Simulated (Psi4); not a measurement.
**C5H6 (cyclopentadiene): wB97M-V/6-31G(d) (spherical functions)**

What is the vertical singlet–triplet gap of C5H6 (cyclopentadiene) at wB97M-V/6-31G* (spherical functions)? 

The results are computed with Psi4 1.11.

**The experiment to reproduce.**

From NIST CCCBDB, for the gas: dipole moment 0.42 D.

The results are compared with them further down.

### Step 1. The structure to begin with

The species is C5H6 (11 atoms), meant as a singlet with charge 0. SMILES: `C1=CCC=C1`. The shape is that of a PBE0-D4/def2-TZVP optimisation.

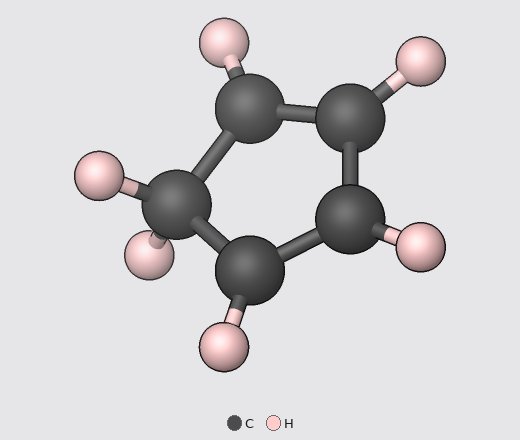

Viewed from a chosen angle; carbon dark grey, hydrogen pink.

### Step 2. A single-point energy at wB97M-V/6-31G(d) (spherical functions)

run_ase.py

```python
import numpy as np
from ase.calculators.psi4 import Psi4
from ase import Atoms

atoms = Atoms(['C', 'C', 'C', 'C', 'C', 'H', 'H', 'H', 'H', 'H', 'H'], positions=[
    [-1.190900, 0.435600, -0.253200],
    [-0.728000, 0.015400, 0.934400],
    [0.696000, -0.404800, 0.781800],
    [0.975900, -0.162000, -0.664000],
    [-0.129400, 0.325400, -1.248800],
    [-2.189500, 0.800700, -0.455900],
    [-1.275300, -0.023600, 1.866100],
    [0.845500, -1.456900, 1.058000],
    [1.366100, 0.173100, 1.432000],
    [1.927600, -0.357200, -1.138600],
    [-0.232600, 0.597500, -2.291400],
])
calc = Psi4(atoms=atoms, method='wb97m-v', basis='6-31G*', memory='1600MB', num_threads=1, charge=0, multiplicity=1, label='calc', reference='rks')
calc.psi4.set_options({'puream': True, 'e_convergence': 1e-09, 'd_convergence': 1e-08, 'scf_type': 'pk', 'dft_radial_points': 99, 'dft_spherical_points': 590})
atoms.calc = calc

print(f'energy: {atoms.get_potential_energy():.6f} eV')
```

The run is started by

```
$ python run_ase.py
```

calc.dat:

```text
[...]
  Running in c1 symmetry.
[...]
  Nuclear repulsion =  157.413912324004343
[...]
  Multiplicity = 1
[...]
  Nalpha       = 18
  Nbeta        = 18
[...]
    Number of basis functions: 82
[...]
   @RKS iter   1:  -193.84752234769837   -3.63972e-01   6.24269e-03 DIIS/ADIIS
[...]
   @RKS iter  11:  -194.00232985622594   -1.01466e-11   6.19355e-09 DIIS
[...]
    Orbital Energies [Eh]
    ---------------------
    Doubly Occupied:
       1A    -10.347820     2A    -10.341701     3A    -10.341560
       4A    -10.340893     5A    -10.340827     6A     -0.976532
       7A     -0.817374     8A     -0.816714     9A     -0.654372
      10A     -0.632776    11A     -0.617406    12A     -0.536702
      13A     -0.489554    14A     -0.465300    15A     -0.449389
      16A     -0.448657    17A     -0.388608    18A     -0.302036
[...]
  @RKS Final Energy:  -194.00232985622594
   => Energetics <=
    Nuclear Repulsion Energy =            157.4139123240043432
    One-Electron Energy =                -571.4806261472106144
    Two-Electron Energy =                 240.3866370755131356
    DFT Exchange-Correlation Energy =     -20.4609648370514030
    Empirical Dispersion Energy =           0.0000000000000000
    VV10 Nonlocal Energy =                  0.1387117285185921
    Total Energy =                       -194.0023298562259413
[...]
 Multipole Moments:
 ------------------------------------------------------------------------------------
     Multipole            Electronic (a.u.)      Nuclear  (a.u.)        Total (a.u.)
 ------------------------------------------------------------------------------------
 L = 1.  Multiply by 2.5417464519 to convert [e a0] to [Debye]
 Dipole X            :         -0.6519738            0.7609226            0.1089487
 Dipole Y            :          0.3777156           -0.4410810           -0.0633653
 Dipole Z            :         -0.7369235            0.8601215            0.1231980
 Magnitude           :                                                    0.1762462
[...]
```

The script printed:

```text
energy: -5279.072287 eV
```

It took 3.5 min on 1 thread of Intel Xeon Platinum 8488C (Sapphire Rapids), shared host; peak memory 1 GiB.

### Step 3. The triplet at the same level

c5h6.py

```python
import psi4

psi4.set_memory(1600000000)
psi4.set_num_threads(1)
psi4.core.set_output_file('psi4.out', False)

molecule = psi4.geometry("""
0 3
C     -2.25047484     0.82316470    -0.47847865
C     -1.37572062     0.02910178     1.76576009
C      1.31524938    -0.76496114     1.47738788
C      1.84418373    -0.30613563    -1.25477815
C     -0.24453056     0.61491688    -2.35988998
H     -4.13755535     1.51310371    -0.86152614
H     -2.40996773    -0.04459754     3.52641792
H      1.59776344    -2.75314199     1.99933024
H      2.58155486     0.32711159     2.70608781
H      3.64263608    -0.67501017    -2.15164217
H     -0.43955030     1.12911136    -4.33011844
units au
symmetry c1
""")

psi4.set_options({
    'reference': 'uks',
    'puream': True,
    'e_convergence': 1e-09,
    'd_convergence': 1e-08,
    'scf_type': 'pk',
    'dft_radial_points': 99,
    'dft_spherical_points': 590,
    'maxiter': 200,
})

e_tot = psi4.energy('wb97m-v/6-31G*')
print('E =', round(e_tot, 9))
```

The run is started by

```
$ python c5h6.py
```

psi4.out:

```text
[...]
  Running in c1 symmetry.
[...]
  Nuclear repulsion =  157.413912428187189
[...]
  Multiplicity = 3
[...]
  Nalpha       = 19
  Nbeta        = 17
[...]
    Number of basis functions: 82
[...]
   @UKS iter   1:  -193.73328929298336   -2.49739e-01   5.91312e-03 ADIIS/DIIS
[...]
   @UKS iter  13:  -193.87434574236451   -3.60956e-12   4.51990e-09 DIIS
[...]
   @S^2 Observed:                2.004954767E+00
[...]
    Orbital Energies [Eh]
    ---------------------
    Alpha Occupied:
       1A    -10.350049     2A    -10.349806     3A    -10.348538
       4A    -10.348499     5A    -10.343158     6A     -0.992330
       7A     -0.841792     8A     -0.818462     9A     -0.664593
      10A     -0.642913    11A     -0.626233    12A     -0.544656
      13A     -0.503406    14A     -0.475250    15A     -0.456062
      16A     -0.452342    17A     -0.417631    18A     -0.350327
      19A     -0.171694
    Alpha Virtual:
      20A      0.147221    21A      0.195640    22A      0.236594
      23A      0.249279    24A      0.257305    25A      0.259936
[...]
  @UKS Final Energy:  -193.87434574236451
   => Energetics <=
    Nuclear Repulsion Energy =            157.4139124281871887
    One-Electron Energy =                -571.2026321770060804
    Two-Electron Energy =                 240.2606595315826326
    DFT Exchange-Correlation Energy =     -20.4851171437306228
    Empirical Dispersion Energy =           0.0000000000000000
    VV10 Nonlocal Energy =                  0.1388316186023952
    Total Energy =                       -193.8743457423645111
[...]
 Multipole Moments:
 ------------------------------------------------------------------------------------
     Multipole            Electronic (a.u.)      Nuclear  (a.u.)        Total (a.u.)
 ------------------------------------------------------------------------------------
 L = 1.  Multiply by 2.5417464519 to convert [e a0] to [Debye]
 Dipole X            :         -0.7571989            0.7609225            0.0037236
 Dipole Y            :          0.4386648           -0.4410809           -0.0024161
 Dipole Z            :         -0.8558806            0.8601215            0.0042409
 Magnitude           :                                                    0.0061390
[...]
```

On the terminal:

```text
E = -193.874345742
```

Run time: 4.3 min. Hardware: 1 thread of Intel Xeon Platinum 8488C (Sapphire Rapids), shared host; peak memory 1 GiB.

### Step 4. Summary of results

At wB97M-V/6-31G* (spherical functions):

| quantity | value |
| --- | --- |
| singlet: total energy | -194.00233 Eh |
| singlet: dipole moment | 0.45 D |
| singlet: HOMO energy | -8.22 eV |
| singlet: LUMO energy | 2.15 eV |
| singlet: HOMO–LUMO gap | 10.37 eV |
| triplet: total energy | -193.87435 Eh |
| triplet: dipole moment | 0.02 D |
| triplet: HOMO energy (highest over α and β) | -4.67 eV |
| triplet: LUMO energy (lowest over α and β) | -1.22 eV |
| triplet: ⟨S²⟩ | 2.005 |
| vertical energy of the triplet above the singlet | 3.483 eV |

In words: At this shape the triplet lies 3.48 eV (80 kcal/mol) above the singlet. At wB97M-V/6-31G*: Experiment gives 0.42 D for the dipole moment (NIST CCCBDB), so the computed value is 0.03 D (7 %) too high.
